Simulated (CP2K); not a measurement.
# B3LYP/6-31G(d) (spherical functions) run of C2H3Br (SMILES C=CBr)

Wanted: the energy of C2H3Br. 

The calculation is run with CP2K 2026.2.

1 further run of the same task is left out (set aside as unsound or not needed).

**What was measured.**

From NIST CCCBDB, for the gas: dipole moment 1.42 D.

The results are compared with them further down.

### 1 The system as given

C2H3Br: 6 atoms, total charge 0, spin state singlet. As SMILES, `C=CBr`. The shape is that of a PBE0-D4/def2-TZVP optimisation.

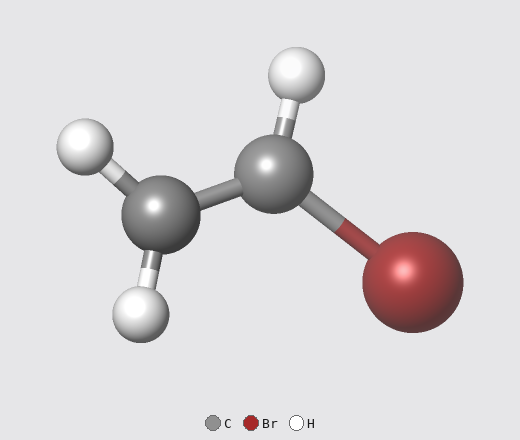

The structure, seen from a chosen angle (carbon grey, bromine red, hydrogen white).

### 2 The energy at B3LYP/6-31G(d) (spherical functions)

gas.inp reads:

```
&GLOBAL
 PROJECT_NAME gas
 RUN_TYPE ENERGY
 PRINT_LEVEL MEDIUM
&END GLOBAL

&FORCE_EVAL
 METHOD Quickstep
 &DFT
  BASIS_SET_FILE_NAME ./6_31gs.basis
  POTENTIAL_FILE_NAME POTENTIAL
  &QS
   METHOD GAPW
   EPS_DEFAULT 1.0E-10
  &END QS
  &MGRID
   CUTOFF 280
   REL_CUTOFF 50
   NGRIDS 4
  &END MGRID
  &POISSON
   PERIODIC NONE
   POISSON_SOLVER WAVELET
  &END POISSON
  &SCF
   SCF_GUESS ATOMIC
   EPS_SCF 1.0E-07
   MAX_SCF 100
   ADDED_MOS 5
   &DIAGONALIZATION
    ALGORITHM STANDARD
   &END DIAGONALIZATION
   &MIXING
    METHOD DIRECT_P_MIXING
    ALPHA 0.4
   &END MIXING
  &END SCF
  &XC
   &XC_FUNCTIONAL
    &HYB_GGA_XC_B3LYP
    &END HYB_GGA_XC_B3LYP
   &END XC_FUNCTIONAL
   &HF
    FRACTION 0.2
    &SCREENING
     EPS_SCHWARZ 1.0E-10
    &END SCREENING
    &MEMORY
     MAX_MEMORY 1050
    &END MEMORY
   &END HF
  &END XC
  &PRINT
   &MOMENTS
    PERIODIC F
    REFERENCE COM
    MAX_MOMENT 1
   &END MOMENTS
   &MO ON
    ENERGIES T
    OCCUPATION_NUMBERS T
    NDIGITS 6
    &EACH
     QS_SCF 0
    &END EACH
    ADD_LAST NUMERIC
   &END MO
   &LOWDIN ON
   &END LOWDIN
   &HIRSHFELD OFF
   &END HIRSHFELD
  &END PRINT
 &END DFT
 &SUBSYS
  &CELL
   ABC 12.9 12.9 12.9
   PERIODIC NONE
  &END CELL
  &COORD
   SCALED T
   C    0.44810426   0.53340736   0.46555659
   C    0.52319031   0.51930969   0.53347519
   Br   0.58394225   0.38945698   0.56011628
   H    0.41605775   0.47055155   0.42010775
   H    0.41671434   0.61054302   0.45419147
   H    0.55664535   0.58061744   0.57989225
  &END COORD
  &KIND C
   BASIS_SET 6-31Gs
   POTENTIAL ALL
   LEBEDEV_GRID 194
   RADIAL_GRID 100
  &END KIND
  &KIND Br
   BASIS_SET 6-31Gs
   POTENTIAL ALL
   LEBEDEV_GRID 194
   RADIAL_GRID 100
  &END KIND
  &KIND H
   BASIS_SET 6-31Gs
   POTENTIAL ALL
   LEBEDEV_GRID 194
   RADIAL_GRID 100
  &END KIND
 &END SUBSYS
&END FORCE_EVAL
```

On the command line:

```
$ OMP_NUM_THREADS=1 cp2k.psmp gas.inp > gas.out
```

Output:

```text
CP2K| version string:                                       CP2K version 2026.2
[...]
 GLOBAL| Method name                                                        CP2K
[...]
 GLOBAL| Run type                                                         ENERGY
[...]
 DFT| Spin restricted Kohn-Sham (RKS) calculation                            RKS
 DFT| Multiplicity                                                             1
[...]
 DFT| Charge                                                                   0
[...]
 FUNCTIONAL| HYB_GGA_XC_B3LYP:
[...]
 QS| Method:                                                                GAPW
[...]
 QS| Density cutoff [a.u.]:                                                140.0
[...]
 QS| Relative density cutoff [a.u.]:                                        25.0
[...]
                             - Atoms:                                          6
[...]
                             - Spherical basis functions:                     66
[...]
 Number of electrons:                                                         50
[...]
     1 P_Mix/Diag. 0.40E+00    7.9     0.50105321     -2652.2844896740 -2.65E+03
[...]
    15 DIIS/Diag.  0.93E-07    3.2     0.00000006     -2651.8598481838  4.55E-13
  *** SCF run converged in    15 steps ***
[...]
  Overlap energy of the core charge distribution:               0.00000982715608
  Self energy of the core charge distribution:               -753.58915496071211
  Core Hamiltonian energy:                                  -2087.95039674091322
  Hartree energy:                                             123.49107929520640
  Exchange-correlation energy:                                -12.41851017604291
  Hartree-Fock Exchange energy:                               -20.19278155369130
[...]
                     Mulliken Population Analysis
 #  Atom  Element  Kind  Atomic population                           Net charge
       1     C        1          6.301966                             -0.301966
       2     C        1          6.161080                             -0.161080
       3     Br       2         35.057604                             -0.057604
       4     H        3          0.827925                              0.172075
       5     H        3          0.837331                              0.162669
       6     H        3          0.814095                              0.185905
 # Total charge                             50.000000                 -0.000000
[...]
  Dipole moment [Debye]
    X= -0.7089733E+00 Y=  0.1316691E+01 Z= -0.3583860E+00  Total=      1.5377775
 ENERGY| Total FORCE_EVAL ( QS ) energy [hartree]          -2651.859848183831673
[...]
```

Run time: 54 s. Hardware: 1 thread of Arm Neoverse V1, shared host; peak memory 0.97 GiB.

### 3 Summary of results

Level: B3LYP/6-31G* (spherical functions).

| quantity | value |
| --- | --- |
| total energy | -2651.85985 Eh |
| dipole moment | 1.54 D |
| HOMO energy | -6.99 eV |
| LUMO energy | -0.06 eV |
| HOMO–LUMO gap | 6.93 eV |

**Reading.** Experiment gives 1.42 D for the dipole moment (NIST CCCBDB), so the computed value is 0.12 D (8 %) too high.
